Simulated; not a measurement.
## The substitutional impurity Te_F in MgF2 (P4_2/mnm) at charge +1

Wanted: the geometry of Te_F at charge +1 in MgF2 (P4_2/mnm), and the states that it brings. We take a cell of 72 host atoms with 1 F taken out and 1 Te put in.

Method: plane-wave PAW DFT, PBEsol; relaxation and single points of a defect supercell at fixed charge in a uniform background.

### Step 1. The starting structure

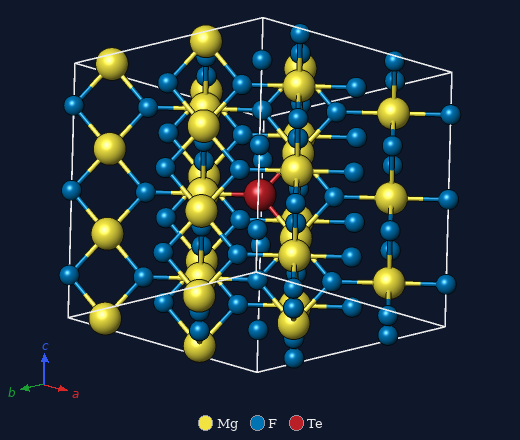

The starting structure, seen from a free direction (magnesium yellow, fluorine blue, tellurium red). Bonds to atoms that aren't drawn are left out. Some periodic images of atoms are drawn too.

The cell holds 72 atoms: 24 Mg, 47 F and 1 Te. Cell: a = 9.279 Å, b = 9.279 Å, c = 9.191 Å, α = 90.0°, β = 90.0°, γ = 90.0°. It derives from MgF2 (space group P4_2/mnm). Nearest the centre at fractional (0.402, 0.598, 0.500): Te28 at 0.00 Å, Mg25 at 1.99 Å, Mg62 at 2.00 Å, Mg68 at 2.00 Å, F48 at 2.58 Å, F29 at 2.82 Å, F15 at 2.82 Å, F35 at 2.82 Å. The cell carries charge +1.

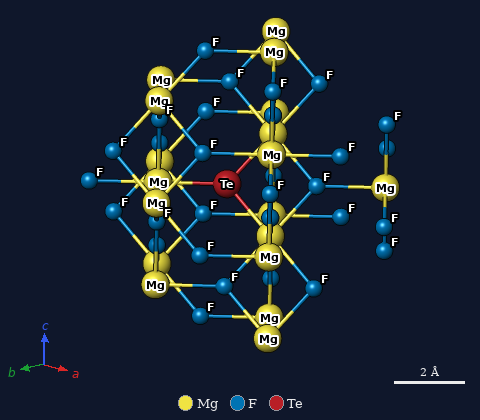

The atoms within 5 Å of the centre.

Structure file:

```xyz
72
Lattice="9.2787 0.0000 0.0000 0.0000 9.2787 0.0000 0.0000 0.0000 9.1909" Properties=species:S:1:pos:R:3 pbc="T T T"
Mg    2.3197    2.3197    1.5318
Mg    0.0000    0.0000    0.0000
F     3.2315    3.2315    0.0000
F     3.7276    0.9118    1.5318
F     1.4079    1.4079    0.0000
F     0.9118    3.7276    1.5318
Mg    2.3197    2.3197    4.5955
Mg    0.0000    0.0000    3.0636
F     3.2315    3.2315    3.0636
F     3.7276    0.9118    4.5955
F     1.4079    1.4079    3.0636
F     0.9118    3.7276    4.5955
Mg    2.3197    2.3197    7.6591
Mg    0.0000    0.0000    6.1273
F     3.2315    3.2315    6.1273
F     3.7276    0.9118    7.6591
F     1.4079    1.4079    6.1273
F     0.9118    3.7276    7.6591
Mg    2.3197    6.9591    1.5318
Mg    0.0000    4.6394    0.0000
F     3.2315    7.8709    0.0000
F     3.7276    5.5512    1.5318
F     1.4079    6.0472    0.0000
F     0.9118    8.3669    1.5318
Mg    2.3197    6.9591    4.5955
Mg    0.0000    4.6394    3.0636
F     3.2315    7.8709    3.0636
Te    3.7276    5.5512    4.5955
F     1.4079    6.0472    3.0636
F     0.9118    8.3669    4.5955
Mg    2.3197    6.9591    7.6591
Mg    0.0000    4.6394    6.1273
F     3.2315    7.8709    6.1273
F     3.7276    5.5512    7.6591
F     1.4079    6.0472    6.1273
F     0.9118    8.3669    7.6591
Mg    6.9591    2.3197    1.5318
Mg    4.6394    0.0000    0.0000
F     7.8709    3.2315    0.0000
F     8.3669    0.9118    1.5318
F     6.0472    1.4079    0.0000
F     5.5512    3.7276    1.5318
Mg    6.9591    2.3197    4.5955
Mg    4.6394    0.0000    3.0636
F     7.8709    3.2315    3.0636
F     8.3669    0.9118    4.5955
F     6.0472    1.4079    3.0636
F     5.5512    3.7276    4.5955
Mg    6.9591    2.3197    7.6591
Mg    4.6394    0.0000    6.1273
F     7.8709    3.2315    6.1273
F     8.3669    0.9118    7.6591
F     6.0472    1.4079    6.1273
F     5.5512    3.7276    7.6591
Mg    6.9591    6.9591    1.5318
Mg    4.6394    4.6394    0.0000
F     7.8709    7.8709    0.0000
F     8.3669    5.5512    1.5318
F     6.0472    6.0472    0.0000
F     5.5512    8.3669    1.5318
Mg    6.9591    6.9591    4.5955
Mg    4.6394    4.6394    3.0636
F     7.8709    7.8709    3.0636
F     8.3669    5.5512    4.5955
F     6.0472    6.0472    3.0636
F     5.5512    8.3669    4.5955
Mg    6.9591    6.9591    7.6591
Mg    4.6394    4.6394    6.1273
F     7.8709    7.8709    6.1273
F     8.3669    5.5512    7.6591
F     6.0472    6.0472    6.1273
F     5.5512    8.3669    7.6591
```

The host's dielectric constants go in as inputs: (2.03, 2.03, 2.06) for the electrons alone, (5.73, 5.73, 4.84) with the ions, from a response run on this crystal (DFPT, PBEsol) at that run's own cell.

The cell's shortest repeat is 9.2 Å.

Spin is on, and the cell's moment is fixed at 2 μB.

### Step 2. Relaxation, PBEsol

Each atom starts 0.05 Å or so off its site in a random direction: a symmetric start keeps its symmetry, and would miss off-centre moves and Jahn–Teller distortions. Forces are taken at one point at (¼, ¼, ¼). The cell holds 1 electron fewer than the neutral one, with a uniform background that keeps it neutral on the whole. The moment is locked at 2 μB to get this spin state; other moments, where tried, are runs of their own.

Input file qp1_M2.relax/input.yaml:

```yaml
crystal:
  lattice:
    - [4.63936861, 0.0, 0.0]
    - [0.0, 4.63936861, 0.0]
    - [0.0, 0.0, 3.06364118]
  atoms:
    - { symbol: Mg, position: [0.5, 0.5, 0.5] }
    - { symbol: Mg, position: [0.0, 0.0, 0.0] }
    - { symbol: F, position: [0.69653738, 0.69653738, 0.0] }
    - { symbol: F, position: [0.80346262, 0.19653738, 0.5] }
    - { symbol: F, position: [0.30346262, 0.30346262, 0.0] }
    - { symbol: F, position: [0.19653738, 0.80346262, 0.5] }
  supercell: [2, 2, 3]
  defects: [{ substitution: { at: 27, symbol: Te } }]
total_charge: 1
basis:
  ecutwfc: 420
  xc_grid: 2
hamiltonian:
  xc: pbesol
  pseudopotentials: { kind: paw, paw: { folder: soft_1 }, xc_functional: pbe }
kpoints:
  mp_grid: { grid: [1, 1, 1], shift: [0.25, 0.25, 0.25] }
magnetization:
  spin_polarized: true
  initial_magnetization: 2
  spin_locking: { lock_magnetization: hard }
scf:
  occupations: { method: fixed }
  max_iter: 60
output:
  forces: true
  charged_corrections: { epsilon: [2.03, 2.03, 2.06], static_epsilon: [5.73, 5.73, 4.84] }
relax:
  f_tol: 0.02
  max_steps: 80
  random_displacement: { amplitude: 0.05, seed: 8520 }
checkpoint:
  write: "../qp1_M2.relax.run"
  compress: false
  write_wavefunctions: true
  write_every: 100000
```

Launch:

```
$ dft run input.yaml --threads 4 --pin off --max-ram 15073MiB --backend cpu --events-out ev --progress --plain --runs-dir out
```

Numbers of over 12 decimals in the logs are rounded to 6 here.

Output:

```text
[... repeated set-up lines and file paths are left out, and long positions are rounded to six places ...]
Engine: dft, aarch64-unknown-linux-gnu
Pseudopotentials: kind: paw
Pseudopotential: Mg, paw, valence charge 10, recommended cutoff 420 eV (normal), soft_1/Mg.paw
Pseudopotential: F, paw, valence charge 7, recommended cutoff 420 eV (normal), soft_1/F.paw
Pseudopotential: Te, paw, valence charge 16, recommended cutoff 420 eV (normal), soft_1/Te.paw
Functional definition: PBEsol
  exchange = pbesol_x
  correlation = pbesol_c
Crystal: 72 atoms, lattice volume = 791.292 Å³
Basis set: ecut = 420 eV, 15483 PW (Γ), exchange–correlation on 128×128×128 points (8 copies of the dense FFT grid, shifted against one another)
Bands: 365, of which v1, the nominal top of the filled ones, is band 292 counted from 1 (291 counted from 0)
Symmetry: 1 space group operations
k-points: 1
Non-local potential: Mg, projectors of the file, l = 0: 3, l = 1: 2, l = 2: 1
Non-local potential: F, projectors of the file, l = 0: 2, l = 1: 2, l = 2: 1
Non-local potential: Te, projectors of the file, l = 0: 2, l = 1: 2, l = 2: 2, l = 3: 1
PAW form: soft (Blöchl's): semilocal exchange-correlation on the pseudo side does not see the compensation charge
PAW frozen core: Mg, regenerated for the run's functional, and the local potential with it (the file was generated under x = pbe(κ = 0.804, μ = 0.219515), c = pbe(β = 0.066725))
PAW frozen core: F, regenerated for the run's functional, and the local potential with it (the file was generated under x = pbe(κ = 0.804, μ = 0.219515), c = pbe(β = 0.066725))
PAW frozen core: Te, regenerated for the run's functional, and the local potential with it (the file was generated under x = pbe(κ = 0.804, μ = 0.219515), c = pbe(β = 0.066725))
PAW one-centre angular grid: Mg, 110 points (default); XC on 64 Gauss nodes
PAW one-centre angular grid: F, 110 points (default); XC on 64 Gauss nodes
PAW one-centre angular grid: Te, 590 points (default); XC on 64 Gauss nodes
Initial density: superposition of atomic densities (chi_scale 0.1, normalization cell, long waves 18 % of neutral atoms scaled as one to the charged cell's electrons (reshape's long-wave potential 1.18 eV rms, cloud 1.98 Å wide))
Starting moments: Σ|m| = 2 μB on 72 of 72 sites
Initial wavefunctions: pseudopotential atomic-orbital guess
Functional: x = pbesol(κ = 0.804, μ = 0.123457), c = pbesol(β = 0.046)
SCF iter   1: F=—  HF=-90567.387935 eV  |F-HF|=—  |Δ(HF+E_count)|=         —  Δρ=7.21e-2 (↑6.20e-2 ↓7.21e-2)  dr2=1.48e2  dr2_m=1.41e0  M=2.000 μB ∫|m|=2.120 μB  β_m=0.30  ethr=3.10e-3  ⟨swp⟩=8.0  Hψ=2522  notcnv=0  defer=136
preconditioner: auto → Resta (q_TF=auto, 2.594 Å⁻¹)  ε∞=3.1  [insulator: Δε(μ)=0.144 eV  Ē_g=17.685 eV  n_scr=250 (ndim 8)  ℏωp=25.8 eV  f_vac=0.005  ε∞_Penn≈3.1]
spin=Collinear: Resta preconditioning applied to the charge; magnetization (m = ρ↑ − ρ↓) channel mixes plain (no charge-response kernel on spin).
SCF iter   2: F=—  HF=-90535.725229 eV  |F-HF|=—  |Δ(HF+E_count)|=    3.17e1  Δρ=4.50e-2 (↑3.53e-2 ↓4.50e-2)  dr2=6.21e1  dr2_m=8.95e-1  M=2.000 μB ∫|m|=2.113 μB  β_m=0.46  ethr=3.10e-3  ⟨swp⟩=3.5  Hψ=1347  notcnv=0  defer=139
SCF iter   3: F=—  HF=-90524.461982 eV  |F-HF|=—  |Δ(HF+E_count)|=    1.13e1  Δρ=3.13e-2 (↑2.00e-2 ↓3.13e-2)  dr2=1.44e1  dr2_m=8.01e-1  M=2.000 μB ∫|m|=2.263 μB  β_m=0.44  ethr=3.10e-3  ⟨swp⟩=3.5  Hψ=1336  notcnv=0  defer=141
SCF iter   4: F=—  HF=-90521.795997 eV  |F-HF|=—  |Δ(HF+E_count)|=    2.67e0  Δρ=1.56e-2 (↑8.75e-3 ↓1.56e-2)  dr2=3.99e0  dr2_m=3.81e-1  M=2.000 μB ∫|m|=2.216 μB  β_m=0.67  ethr=2.47e-3  ⟨swp⟩=2.0  Hψ=1170  notcnv=0  defer=140
SCF iter   5: F=—  HF=-90521.099505 eV  |F-HF|=—  |Δ(HF+E_count)|=   6.96e-1  Δρ=1.07e-2 (↑2.42e-3 ↓1.07e-2)  dr2=1.26e0  dr2_m=1.90e-1  M=2.000 μB ∫|m|=2.122 μB  β_m=0.70  ethr=6.83e-4  ⟨swp⟩=2.5  Hψ=1130  notcnv=0  defer=142
SCF iter   6: F=—  HF=-90521.099497 eV  |F-HF|=—  |Δ(HF+E_count)|=   7.41e-6  Δρ=6.84e-3 (↑2.16e-3 ↓6.84e-3)  dr2=5.32e-1  dr2_m=6.20e-2  M=2.000 μB ∫|m|=2.092 μB  β_m=0.59  ethr=2.16e-4  ⟨swp⟩=3.0  Hψ=1085  notcnv=0  defer=142
SCF iter   7: F=—  HF=-90521.031140 eV  |F-HF|=—  |Δ(HF+E_count)|=   6.84e-2  Δρ=4.59e-3 (↑8.22e-4 ↓4.59e-3)  dr2=2.04e-1  dr2_m=3.76e-2  M=2.000 μB ∫|m|=2.078 μB  β_m=0.60  ethr=9.10e-5  ⟨swp⟩=2.5  Hψ=1076  notcnv=0  defer=142
SCF iter   8: F=—  HF=-90521.025781 eV  |F-HF|=—  |Δ(HF+E_count)|=   5.36e-3  Δρ=3.92e-3 (↑4.88e-4 ↓3.92e-3)  dr2=1.41e-1  dr2_m=2.70e-2  M=2.000 μB ∫|m|=2.075 μB  β_m=0.61  ethr=3.49e-5  ⟨swp⟩=2.0  Hψ=837  notcnv=0  defer=142
SCF iter   9: F=—  HF=-90521.022577 eV  |F-HF|=—  |Δ(HF+E_count)|=   3.20e-3  Δρ=3.03e-3 (↑3.70e-4 ↓3.03e-3)  dr2=8.48e-2  dr2_m=1.61e-2  M=2.000 μB ∫|m|=2.075 μB  β_m=0.55  ethr=2.41e-5  ⟨swp⟩=2.5  Hψ=890  notcnv=0  defer=142
SCF iter  10: F=—  HF=-90521.024028 eV  |F-HF|=—  |Δ(HF+E_count)|=   1.45e-3  Δρ=9.22e-3 (↑1.62e-4 ↓9.22e-3)  dr2=7.58e-1  dr2_m=1.51e-1  M=2.000 μB ∫|m|=2.075 μB  β_m=0.61  ethr=1.45e-5  ⟨swp⟩=3.0  Hψ=1210  notcnv=0  defer=142  recentre
SCF iter  11: F=—  HF=-90521.020789 eV  |F-HF|=—  |Δ(HF+E_count)|=   3.24e-3  Δρ=2.11e-3 (↑1.03e-4 ↓2.11e-3)  dr2=3.92e-2  dr2_m=8.37e-3  M=2.000 μB ∫|m|=2.075 μB  β_m=0.54  ethr=1.45e-5  ⟨swp⟩=2.0  Hψ=1032  notcnv=0  defer=142
SCF iter  12: F=—  HF=-90521.021376 eV  |F-HF|=—  |Δ(HF+E_count)|=   5.87e-4  Δρ=2.16e-3 (↑3.89e-5 ↓2.16e-3)  dr2=4.14e-2  dr2_m=8.53e-3  M=2.000 μB ∫|m|=2.075 μB  β_m=0.69  ethr=6.72e-6  ⟨swp⟩=1.0  Hψ=594  notcnv=0  defer=142
SCF iter  13: F=—  HF=-90521.020730 eV  |F-HF|=—  |Δ(HF+E_count)|=   6.46e-4  Δρ=1.72e-3 (↑2.88e-5 ↓1.72e-3)  dr2=2.66e-2  dr2_m=5.45e-3  M=2.000 μB ∫|m|=2.076 μB  β_m=0.49  ethr=6.72e-6  ⟨swp⟩=2.0  Hψ=742  notcnv=0  defer=142
SCF iter  14: F=—  HF=-90521.020609 eV  |F-HF|=—  |Δ(HF+E_count)|=   1.20e-4  Δρ=1.63e-3 (↑1.48e-5 ↓1.63e-3)  dr2=2.39e-2  dr2_m=4.85e-3  M=2.000 μB ∫|m|=2.076 μB  β_m=0.26  ethr=4.55e-6  ⟨swp⟩=1.5  Hψ=595  notcnv=0  defer=142
SCF iter  15: F=—  HF=-90521.020107 eV  |F-HF|=—  |Δ(HF+E_count)|=   5.02e-4  Δρ=1.39e-3 (↑2.43e-5 ↓1.39e-3)  dr2=1.70e-2  dr2_m=3.55e-3  M=2.000 μB ∫|m|=2.076 μB  β_m=0.15  ethr=4.10e-6  ⟨swp⟩=2.0  Hψ=743  notcnv=0  defer=142
SCF iter  16: F=—  HF=-90521.019796 eV  |F-HF|=—  |Δ(HF+E_count)|=   3.11e-4  Δρ=1.29e-3 (↑3.13e-5 ↓1.29e-3)  dr2=1.46e-2  dr2_m=3.07e-3  M=2.000 μB ∫|m|=2.074 μB  β_m=0.18  ethr=2.91e-6  ⟨swp⟩=2.5  Hψ=744  notcnv=0  defer=142
[...]
relax step  14: F+E_penalty+E_count = -90531.47065043 eV  Δ(F+E_penalty+E_count) = -1.669e-2 eV  max|allowed force component| = 2.170e-1 eV/Å  Δτ_max = 0.0254 Å  (5 SCF iters, dr2 threshold 1.63e-5 eV, accepted)
relax step  15: F+E_penalty+E_count = -90531.51417309 eV  Δ(F+E_penalty+E_count) = -4.352e-2 eV  max|allowed force component| = 7.412e-2 eV/Å  Δτ_max = 0.1307 Å  (6 SCF iters, dr2 threshold 1.08e-5 eV, accepted)
relax step  16: F+E_penalty+E_count = -90531.52620415 eV  Δ(F+E_penalty+E_count) = -1.203e-2 eV  max|allowed force component| = 1.043e-1 eV/Å  Δτ_max = 0.1154 Å  (8 SCF iters, dr2 threshold 6.41e-7 eV, accepted)
relax step  17: F+E_penalty+E_count = -90531.53016746 eV  Δ(F+E_penalty+E_count) = -3.963e-3 eV  max|allowed force component| = 6.755e-2 eV/Å  Δτ_max = 0.0621 Å  (7 SCF iters, dr2 threshold 1.27e-6 eV, accepted)
relax step  18: F+E_penalty+E_count = -90531.53277763 eV  Δ(F+E_penalty+E_count) = -2.610e-3 eV  max|allowed force component| = 3.617e-2 eV/Å  Δτ_max = 0.0219 Å  (5 SCF iters, dr2 threshold 1.91e-6 eV, accepted)
SCF iter   1: F=—  HF=-90531.531956 eV  |F-HF|=—  |Δ(HF+E_count)|=         —  Δρ=3.75e-4 (↑3.42e-4 ↓3.75e-4)  dr2=2.66e-3  dr2_m=3.94e-5  M=2.000 μB ∫|m|=2.065 μB  β_m=0.30  ethr=1.56e-6  ⟨swp⟩=5.5  Hψ=1553  notcnv=0  defer=142
SCF iter   2: F=—  HF=-90531.531536 eV  |F-HF|=—  |Δ(HF+E_count)|=   4.20e-4  Δρ=2.55e-4 (↑2.32e-4 ↓2.55e-4)  dr2=1.11e-3  dr2_m=1.92e-5  M=2.000 μB ∫|m|=2.065 μB  β_m=0.56  ethr=4.55e-7  ⟨swp⟩=2.0  Hψ=1320  notcnv=0  defer=142
SCF iter   3: F=—  HF=-90531.531308 eV  |F-HF|=—  |Δ(HF+E_count)|=   2.27e-4  Δρ=4.34e-5 (↑4.10e-5 ↓4.34e-5)  dr2=3.16e-5  dr2_m=5.54e-7  M=2.000 μB ∫|m|=2.065 μB  β_m=0.71  ethr=1.90e-7  ⟨swp⟩=2.0  Hψ=1182  notcnv=0  defer=140
SCF iter   4: F=—  HF=-90531.533118 eV  |F-HF|=—  |Δ(HF+E_count)|=   1.81e-3  Δρ=1.89e-5 (↑1.80e-5 ↓1.89e-5)  dr2=5.68e-6  dr2_m=2.04e-8  M=2.000 μB ∫|m|=2.065 μB  β_m=0.62  ethr=5.41e-9  ⟨swp⟩=2.0  Hψ=1178  notcnv=0  defer=136
SCF iter   5: F=—  HF=-90531.533117 eV  |F-HF|=—  |Δ(HF+E_count)|=   1.22e-6  Δρ=3.94e-6 (↑3.73e-6 ↓3.94e-6)  dr2=2.36e-7  dr2_m=4.26e-9  M=2.000 μB ∫|m|=2.065 μB  β_m=0.79  ethr=9.73e-10  ⟨swp⟩=2.0  Hψ=1130  notcnv=0  defer=136
SCF iter   6: F=-90531.533117 eV  HF=-90531.533117 eV  |F-HF|=2.05e-8  |Δ(HF+E_count)|=   9.57e-8  Δρ=1.54e-6 (↑1.34e-6 ↓1.54e-6)  dr2=4.03e-8  dr2_m=3.71e-10  M=2.000 μB ∫|m|=2.065 μB  ethr=1.71e-11  ⟨swp⟩=4.0  Hψ=2298  notcnv=0
SCF 19 converged in 6 iterations: F = -90531.533117 eV  dr2 = 4.03e-8
relax step  19: F+E_penalty+E_count = -90531.53311690 eV  Δ(F+E_penalty+E_count) = -3.393e-4 eV  max|allowed force component| = 4.757e-3 eV/Å  Δτ_max = 0.0106 Å  (6 SCF iters, accepted)
NSCF: frozen V_eff on 1 k-points
the band table was solved once a step of the walk had ended and its energy, with any forces and stress, was formed, with the checks that follow a solve (3053 applications of the Hamiltonian). They found nothing against the state; [...]
SCF converged after 6 iterations
Stability checked in part: among states of this total moment the steps that led to this state did not find it unstable. No probe was made; neither looks for a lower state of another moment (fixed_total_moment; see scf.lower_state_search)
Magnetization: 2.0000 μB (293.0000 up, 291.0000 down)
Absolute magnetization: 2.0619 μB (∫|ρ↑−ρ↓|, with the PAW one-centre terms)
Spin contamination: 0.0032 ħ² per cell (⟨S²⟩ above its minimum at these occupations)
Per-site moments (μB) at R_I (Å): [(4.330867918356261e-5, 0.814806), (8.794797067393937e-6, 0.816758), (0.000269056, 0.817976), [... 69 left out ...]
Free energy (F): -90531.533117 eV
Harris-Foulkes:  -90531.533117 eV  (|F-HF|=2.05e-8)
Internal energy: -90531.533117 eV  (E = F + TS)
E sigma→0 (E₀):  -90531.533117 eV
Fermi energy:    5.699023 (↑ 5.699023, ↓ 5.472654) eV
--- Per-component energies (eV) ---
  E_band       = -9907.837492
  E_kinetic    = 11227.184670
  E_local      = -66667.315028  (includes V_loc(G=0)·N_el)
  E_nonlocal   = 8867.808705
  E_hartree    = 23528.984704
  E_xc         = -4350.777696
  E_vxc        = -5564.879404  (∫ρ·V_xc dr)
  E_paw        = -20866.424881  (= ΣΔE_a)
  E_vpaw       = -4828.633053  (= ΣTr[D̂ρ^β])
  E_aug_tail   = 0.027832  (compensation charges beyond the density's cutoff)
  E_ewald      = -42274.803734
  E_core_change = 3.782312  (= ΣΔE_core)
  E_smearing   = -0.000000  (= −TS)
  E_closure    = -0.000000  (closes the sum)
  E_deformation_potential = 13.296008  (in the stress; not in F)
  Σ components = -90531.533117   (vs F -90531.533117, Δ=0.00e0)
--- Forces (eV/Å), atoms counted from 1 ---
  atom   1  Mg    -0.00067021     0.00035108     0.00049071
  atom   2  Mg     0.00033728     0.00000991    -0.00002422
  [... 12 atoms left out ...]
  atom  15  F      0.00028532    -0.00003593     0.00074174
  [... 9 atoms left out ...]
  atom  25  Mg    -0.00206683    -0.00293150     0.00009889
  [... 2 atoms left out ...]
  atom  28  Te     0.00096893     0.00475650     0.00034604
  atom  29  F     -0.00175810     0.00115857     0.00050043
  [... 3 atoms left out ...]
  atom  33  F     -0.00010036    -0.00209546    -0.00007929
  [... 1 atom left out ...]
  atom  35  F     -0.00157979     0.00114037    -0.00066640
  [... 12 atoms left out ...]
  atom  48  F      0.00213833     0.00053445    -0.00003413
  [... 13 atoms left out ...]
  atom  62  Mg     0.00163888    -0.00069821    -0.00269085
  [... 5 atoms left out ...]
  atom  68  Mg     0.00156282    -0.00058448     0.00254040
  [... 2 atoms left out ...]
  atom  71  F      0.00063406    -0.00004477    -0.00067481
  [... 1 atom left out ...]
  max |Σ_I F_I| component: 9.66e-5 eV/Å
--- Charged-cell corrections in eV (Makov–Payne, q = +1.000 e, ε = [5.730, 5.730, 4.840]) ---
  F (periodic)     = -90531.533117  (uncorrected; the corrections below are reported, never added to it)
  E_corr1          = +0.406973  (monopole, q²α_M/2ε̄L, of the cell on which ε is isotropic)
  F Makov-Payne    = -90531.126144  (F + E_corr1; no measured alignment; for a localised charge, not one spread in a band: unchecked)
  no potential alignment in this run, which stands beside a crystal: run the host's input off dft write-host-input, and read the two finished runs by dft place-levels (neither reads a slab, a wire or a sheet, whose cell leaves a vacuum)
--- Band table (eV) ---
  k-point 0 ↑: bands = ["-68.4645", "-68.1666", "-67.9753", "-67.9745", [... 357 left out ...] "18.2139", "18.2425", "18.2867", "18.3170"]
  k-point 0 ↓: bands = ["-68.4657", "-68.1666", "-67.9703", "-67.9696", [... 357 left out ...] "18.2386", "18.2604", "18.3145", "18.3435"]
--- Relaxed structure (19 steps of the walk, 19 accepted, 0 SCFs on fresh bases) ---
  F+E_penalty+E_count = -90531.53311690 eV   max|allowed force component| = 4.757e-3 eV/Å
  atoms:
    - { symbol: Mg, position: [0.251277, 0.240897, 0.165044] }
    - { symbol: Mg, position: [-0.000617, -0.005542, 6.635317548265286e-5] }
    [... 12 atoms left out ...]
    - { symbol: F, position: [0.351367, 0.339514, 0.670320] }
    [... 9 atoms left out ...]
    - { symbol: Mg, position: [0.264972, 0.937171, 0.500085] }
    [... 2 atoms left out ...]
    - { symbol: Te, position: [0.329367, 0.642989, 0.500040] }
    - { symbol: F, position: [0.142290, 0.642790, 0.305587] }
    [... 3 atoms left out ...]
    - { symbol: F, position: [0.343690, 0.886889, 0.690679] }
    [... 1 atom left out ...]
    - { symbol: F, position: [0.142253, 0.642758, 0.694600] }
    [... 12 atoms left out ...]
    - { symbol: F, position: [0.596036, 0.394055, 0.500073] }
    [... 13 atoms left out ...]
    - { symbol: Mg, position: [0.514000, 0.480547, 0.321510] }
    [... 5 atoms left out ...]
    - { symbol: Mg, position: [0.513998, 0.480534, 0.678637] }
    [... 2 atoms left out ...]
    - { symbol: F, position: [0.652138, 0.641852, 0.666274] }
    [... 1 atom left out ...]
```

Run time: 9 min. Hardware: 4 threads of Arm Neoverse V1, shared host; peak memory 3.1 GiB; 35 min of CPU time.

[end of part 1 of 2]

[Logs are printed without paths, hosts, clocks, repeated set-up lines and the standing remarks that a program may print on its own settings, such as how far it seeks lower states.]

[Hosts, paths, dates, database ids (printed as entryN), source tags and the programs' standing remarks are cut or masked in the printed files.]

[A defect's name tells the site on which it was built; relaxed atoms can leave that site.]

[For some hosts the program warned that the k-mesh of the response run may be too coarse for force constants and the static dielectric constant; such warnings are not shown here.]
